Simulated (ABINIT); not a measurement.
## BaC2: Bethe–Salpeter calculation (part 1 of 2)

- system: BaC2 (I4/mmm, 3 atoms in the cell)
- method: Kohn-Sham DFT of a periodic cell, RPBE, PseudoDojo NC SR PBE v0.4.1 standard, BSE, no spin polarisation (ABINIT 10.8.3)

The structure derives from a Materials Project entry.

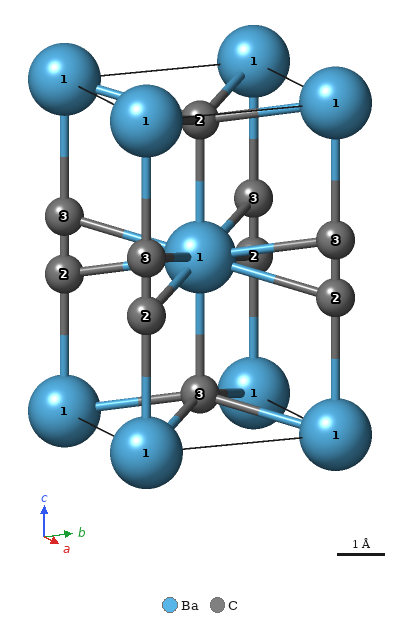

Fig. 1: The structure as given in the input (ball-and-stick view of the cell 2 times as large as that of the calculation, set on its symmetry axes, seen slightly off an axis; atoms are numbered from 1 in the order of the input). An atom can appear more than once, as a periodic image.

**Input file**
```
# Datasets
ndtset 3

# Pseudopotentials
pp_dirpath "./"
pseudos "Ba.upf, C.upf"

# Structure
acell 4.7875410141 4.7875410141 4.7875410141 Angstrom
rprim
    -0.4602615400     0.4602615400     0.7591565251
     0.4602615400    -0.4602615400     0.7591565251
     0.4602615400     0.4602615400    -0.7591565251
ntypat 2
znucl 56 6
natom 3
typat 1 2 2
xred
            0.0            0.0            0.0
   0.4129920000   0.4129920000            0.0
   0.5870080000   0.5870080000            0.0

# Plane-wave basis
ecut 31.0

# k points
kptopt 1
ngkpt 5 5 5
nshiftk 1
shiftk 0.11 0.21 0.31
chksymbreak 0
istwfk *1

# Exchange and correlation
ixc 15

# Bands and occupations
occopt 1

# SCF cycle
nstep 80
diemac 6.0

# Output
iomode 3
prteig 0
prtebands 0

# Dataset 1: ground state
nband1 9
tolvrs1 1.0e-12
prtden1 1
prtwf1 0
ngkpt1 5 5 5
nshiftk1 1
shiftk1 0.0 0.0 0.0

# Dataset 2: empty bands at fixed density
iscf2 -2
getden2 1
nband2 17
nbdbuf2 4
tolwfr2 1.0e-12
nstep2 120
prtden2 0

# Dataset 3: Bethe-Salpeter equation, Tamm-Dancoff
optdriver3 99
getwfk3 2
getden3 1
bs_calctype3 1
mbpt_sciss3 0.0 eV
bs_exchange_term3 1
bs_coulomb_term3 21
mdf_epsinf3 3.4
bs_coupling3 0
bs_algorithm3 2
bs_haydock_niter3 200
bs_haydock_tol3 0.02 0.0
bs_loband3 6
nband3 11
ecutwfn3 25.0
ecuteps3 3.0
bs_freq_mesh3 0.0 11.0 0.05 eV
zcut3 0.2 eV
inclvkb3 2
```

Launched with:
```bash
abinit run.abi > log 2>&1
```

**Log**
```
.Version 10.8.3 of ABINIT
 DATASET    1 : space group I4/m m m (#139); Bravais tI (body-center tetrag.)
================================================================================
 Values of the parameters that define the memory need for DATASET  1.
     intxc =       0    ionmov =       0      iscf =       7    lmnmax =       6
     lnmax =       6     mgfft =      48  mpssoang =       3    mqgrid =    3001
     natom =       3  nloc_mem =       1    nspden =       1   nspinor =       1
    nsppol =       1      nsym =      16    n1xccc =    2501    ntypat =       2
    occopt =       1   xclevel =       2
       mpw =        3969          nfft =      110592          nkpt =          18
================================================================================
================================================================================

 DATASET    2 : space group I4/m m m (#139); Bravais tI (body-center tetrag.)
================================================================================
 Values of the parameters that define the memory need for DATASET  2.
     intxc =       0    ionmov =       0      iscf =      -2    lmnmax =       6
     lnmax =       6     mgfft =      48  mpssoang =       3    mqgrid =    3001
     natom =       3  nloc_mem =       1    nspden =       1   nspinor =       1
    nsppol =       1      nsym =      16    n1xccc =    2501    ntypat =       2
    occopt =       1   xclevel =       2
       mpw =        3957          nfft =      110592          nkpt =         125
================================================================================
================================================================================

 DATASET    3 : space group I4/m m m (#139); Bravais tI (body-center tetrag.)
================================================================================
 Values of the parameters that define the memory need for DATASET  3.
     intxc =       0    ionmov =       0      iscf =       7    lmnmax =       6
     lnmax =       6     mgfft =      45  mpssoang =       3    mqgrid =    3001
     natom =       3  nloc_mem =       1    nspden =       1   nspinor =       1
    nsppol =       1      nsym =      16    n1xccc =    2501    ntypat =       2
    occopt =       1   xclevel =       2
       mpw =        2860          nfft =       91125          nkpt =         125
================================================================================
================================================================================

--------------------------------------------------------------------------------
------------- Echo of variables that govern the present computation ------------
--------------------------------------------------------------------------------
 -outvars: echo values of preprocessed input variables --------
            acell      9.0471413332E+00  9.0471413332E+00  9.0471413332E+00 Bohr
              amu      1.37327000E+02  1.20110000E+01
  bs_coulomb_term1         11
  bs_coulomb_term2         11
  bs_coulomb_term3         21
     bs_freq_mesh1     0.00000000E+00  0.00000000E+00  3.67493222E-04 Hartree
     bs_freq_mesh2     0.00000000E+00  0.00000000E+00  3.67493222E-04 Hartree
     bs_freq_mesh3     0.00000000E+00  4.04242544E-01  1.83746611E-03 Hartree
 bs_haydock_niter1        100
 bs_haydock_niter2        100
 bs_haydock_niter3        200
        bs_loband1          0
        bs_loband2          0
        bs_loband3          6
      chksymbreak           0
           diemac      6.00000000E+00
             ecut1     3.10000000E+01 Hartree
             ecut2     3.10000000E+01 Hartree
             ecut3     2.50000000E+01 Hartree
          ecuteps1     0.00000000E+00 Hartree
          ecuteps2     0.00000000E+00 Hartree
          ecuteps3     3.00000000E+00 Hartree
          ecutwfn1     0.00000000E+00 Hartree
          ecutwfn2     0.00000000E+00 Hartree
          ecutwfn3     2.50000000E+01 Hartree
           getden1          0
           getden2          1
           getden3          1
           getwfk1          0
           getwfk2          0
           getwfk3          2
             iscf1          7
             iscf2         -2
             iscf3          7
              ixc          15
           jdtset        1    2    3
                       outvar_i_n : Printing only first  50 k-points.
         kptrlatt        5    0    0      0    5    0      0    0    5
          kptrlen      4.16405120E+01
       mdf_epsinf1     0.00000000E+00
       mdf_epsinf2     0.00000000E+00
       mdf_epsinf3     3.40000000E+00
            natom           3
            nband1          9
            nband2         17
            nband3         11
           nbdbuf1          0
           nbdbuf2          4
           nbdbuf3          0
           ndtset           3
            ngfft1         48      48      48
            ngfft2         48      48      48
            ngfft3         45      45      45
             nkpt1         18
             nkpt2        125
             nkpt3        125
           npweps1          0
           npweps2          0
           npweps3        129
            nstep1         80
            nstep2        120
            nstep3         80
             nsym          16
           ntypat           2
        optdriver1          0
        optdriver2          0
        optdriver3         99
           prtden1          1
           prtden2          0
           prtden3          1
        prtebands           0
           prteig           0
            prtwf1          0
            prtwf2          1
            prtwf3          1
            rprim     -4.6026154000E-01  4.6026154000E-01  7.5915652510E-01
                       4.6026154000E-01 -4.6026154000E-01  7.5915652510E-01
                       4.6026154000E-01  4.6026154000E-01 -7.5915652510E-01
           shiftk1     0.00000000E+00  0.00000000E+00  0.00000000E+00
           shiftk2     1.10000000E-01  2.10000000E-01  3.10000000E-01
           shiftk3     1.10000000E-01  2.10000000E-01  3.10000000E-01
          spgroup         139
           tolvrs1     1.00000000E-12
           tolvrs2     0.00000000E+00
           tolvrs3     0.00000000E+00
           tolwfr1     0.00000000E+00
           tolwfr2     1.00000000E-12
           tolwfr3     0.00000000E+00
            typat      1  2  2
                       outvars : Printing only first  50 k-points.
           xangst      0.0000000000E+00  0.0000000000E+00  0.0000000000E+00
                      -1.7557543448E-17  4.0278275488E-17  3.0020330661E+00
                      -3.0261877534E-16  3.3491298799E-16  4.2669529339E+00
            xcart      0.0000000000E+00  0.0000000000E+00  0.0000000000E+00
                      -3.3178948561E-17  7.6114909496E-17  5.6730203159E+00
                      -5.7186660594E-16  6.3289382331E-16  8.0633724373E+00
             xred      0.0000000000E+00  0.0000000000E+00  0.0000000000E+00
                       4.1299200000E-01  4.1299200000E-01  5.1555515105E-18
                       5.8700800000E-01  5.8700800000E-01  7.3278658692E-18
             zcut1     3.67493260E-03 Hartree
             zcut2     3.67493260E-03 Hartree
             zcut3     7.34986444E-03 Hartree
            znucl       56.00000    6.00000

================================================================================

 chkinp: Checking input parameters for consistency, jdtset=   1.

 chkinp: Checking input parameters for consistency, jdtset=   2.

 chkinp: Checking input parameters for consistency, jdtset=   3.

================================================================================
== DATASET  1 ==================================================================

--- !DatasetInfo
iteration_state: {dtset: 1, }
dimensions: {natom: 3, nkpt: 18, mband: 9, nsppol: 1, nspinor: 1, nspden: 1, mpw: 3969, }
cutoff_energies: {ecut:  31.0, pawecutdg:  -1.0, }
electrons: {nelect:   1.80000000E+01, charge:   0.00000000E+00, occopt:   1.00000000E+00, tsmear:   1.00000000E-02, }
meta: {optdriver: 0, ionmov: 0, optcell: 0, iscf: 7, paral_kgb: 0, }
...

 Exchange-correlation functional for the present dataset will be:
  GGA: RPBE functional - ixc=15
  Hammer, L. B. Hansen, and J. K. Norskov, PRB 59, 7413 (1999)

 Real(R)+Recip(G) space primitive vectors, cartesian coordinates (Bohr,Bohr^-1):
 R(1)= -4.1640512  4.1640512  6.8681964  G(1)=  0.0000000  0.1200754  0.0727993
 R(2)=  4.1640512 -4.1640512  6.8681964  G(2)=  0.1200754  0.0000000  0.0727993
 R(3)=  4.1640512  4.1640512 -6.8681964  G(3)=  0.1200754  0.1200754  0.0000000
 Unit cell volume ucvol=  4.7635949E+02 bohr^3
 Angles (23,13,12)=  1.25192029E+02  1.25192029E+02  8.12202093E+01 degrees

 getcut: wavevector=  0.0000  0.0000  0.0000  ngfft=  48  48  48
         ecut(hartree)=     31.000   => boxcut(ratio)=   2.11703

--- Pseudopotential description ------------------------------------------------
- pspini: atom type   1  psp file is ./Ba.upf
  56.00000  10.00000  171031                  znucl, zion, pspdat
12 -101130 2 -1 1958                          pspcod,pspxc,lmax,lloc,mmax
     nproj     2     2     2

- pspini: atom type   2  psp file is ./C.upf
   6.00000   4.00000  171031                  znucl, zion, pspdat
12 -101130 1 -1 1248                          pspcod,pspxc,lmax,lloc,mmax
     nproj     2     2     0

   6.36811833E+02                                ecore*ucvol(ha*bohr**3)
--------------------------------------------------------------------------------

================================================================================

--- !BeginCycle
iteration_state: {dtset: 1, }
solver: {iscf: 7, nstep: 80, nline: 4, wfoptalg: 0, }
tolerances: {tolvrs: 1.00E-12, }
...

     iter   Etot(hartree)      deltaE(h)  residm     vres2
 ETOT  1  -39.980185870677    -3.998E+01 5.525E-02 1.333E+03
 ETOT  2  -40.101299344130    -1.211E-01 1.198E-03 4.548E+02
 ETOT  3  -40.159149825773    -5.785E-02 1.911E-03 6.645E+00
 ETOT  4  -40.159694361652    -5.445E-04 4.111E-05 3.878E-01
 ETOT  5  -40.159735195809    -4.083E-05 9.134E-07 2.154E-02
 ETOT  6  -40.159736427111    -1.231E-06 2.276E-07 1.383E-03
 ETOT  7  -40.159736484914    -5.780E-08 5.601E-09 9.145E-05
 ETOT  8  -40.159736491824    -6.910E-09 9.811E-10 6.566E-06
 ETOT  9  -40.159736492301    -4.770E-10 4.588E-11 1.663E-07
 ETOT 10  -40.159736492317    -1.670E-11 1.424E-12 1.164E-09
 ETOT 11  -40.159736492319    -1.592E-12 1.623E-13 1.372E-10
 ETOT 12  -40.159736492319    -1.634E-13 5.641E-15 5.338E-12
 ETOT 13  -40.159736492319     1.208E-13 5.959E-16 1.027E-12
 ETOT 14  -40.159736492317     1.599E-12 2.060E-17 2.038E-14

 At SCF step   14       vres2   =  2.04E-14 < tolvrs=  1.00E-12 =>converged.

 Cartesian components of stress tensor (hartree/bohr^3)
  sigma(1 1)= -1.59350522E-05  sigma(3 2)=  0.00000000E+00
  sigma(2 2)= -1.59350522E-05  sigma(3 1)=  0.00000000E+00
  sigma(3 3)=  1.55027280E-05  sigma(2 1)=  0.00000000E+00

--- !ResultsGS
iteration_state: {dtset: 1, }
comment   : Summary of ground state results
lattice_vectors:
- [ -4.1640512,   4.1640512,   6.8681964, ]
- [  4.1640512,  -4.1640512,   6.8681964, ]
- [  4.1640512,   4.1640512,  -6.8681964, ]
lattice_lengths: [   9.04714,    9.04714,    9.04714, ]
lattice_angles: [125.192, 125.192,  81.220, ] # degrees, (23, 13, 12)
lattice_volume:   4.7635949E+02
convergence: {deltae:  1.599E-12, res2:  2.038E-14, residm:  2.060E-17, diffor: null, }
etotal    :  -4.01597365E+01
entropy   :   0.00000000E+00
fermie    :   1.01864121E-01
cartesian_stress_tensor: # hartree/bohr^3
- [ -1.59350522E-05,   0.00000000E+00,   0.00000000E+00, ]
- [  0.00000000E+00,  -1.59350522E-05,   0.00000000E+00, ]
- [  0.00000000E+00,   0.00000000E+00,   1.55027280E-05, ]
pressure_GPa:   1.6051E-01
xred      :
- [  0.0000E+00,   0.0000E+00,   0.0000E+00, Ba]
- [  4.1299E-01,   4.1299E-01,   5.1556E-18,  C]
- [  5.8701E-01,   5.8701E-01,   7.3279E-18,  C]
cartesian_forces: # hartree/bohr
- [  1.44560290E-19,  -0.00000000E+00,  -0.00000000E+00, ]
- [ -4.84042398E-19,   2.38759050E-19,   3.36083535E-03, ]
- [  3.39482109E-19,  -2.38759050E-19,  -3.36083535E-03, ]
force_length_stats: {min:   1.44560290E-19, max:   3.36083535E-03, mean:   2.24055690E-03, }
...

 Integrated electronic density in atomic spheres:
 ------------------------------------------------
 Atom  Sphere_radius  Integrated_density
    1        2.00000          5.26295451
    2        2.00000          4.19949529
    3        2.00000          4.19949529
================================================================================

 ----iterations are completed or convergence reached----

 Mean square residual over all n,k,spin=   11.375E-19; max=  20.602E-18
 reduced coordinates (array xred) for    3 atoms
       0.000000000000      0.000000000000      0.000000000000
       0.412992000000      0.412992000000      0.000000000000
       0.587008000000      0.587008000000      0.000000000000
 rms dE/dt=  1.8847E-02; max dE/dt=  2.3083E-02; dE/dt below (all hartree)
    1       0.000000000000      0.000000000000      0.000000000000
    2      -0.023082877140     -0.023082877140      0.023082877140
    3       0.023082877140      0.023082877140     -0.023082877140
```

Command: `mpirun --bind-to none -np 4 abinit run.abi > log 2>&1`.
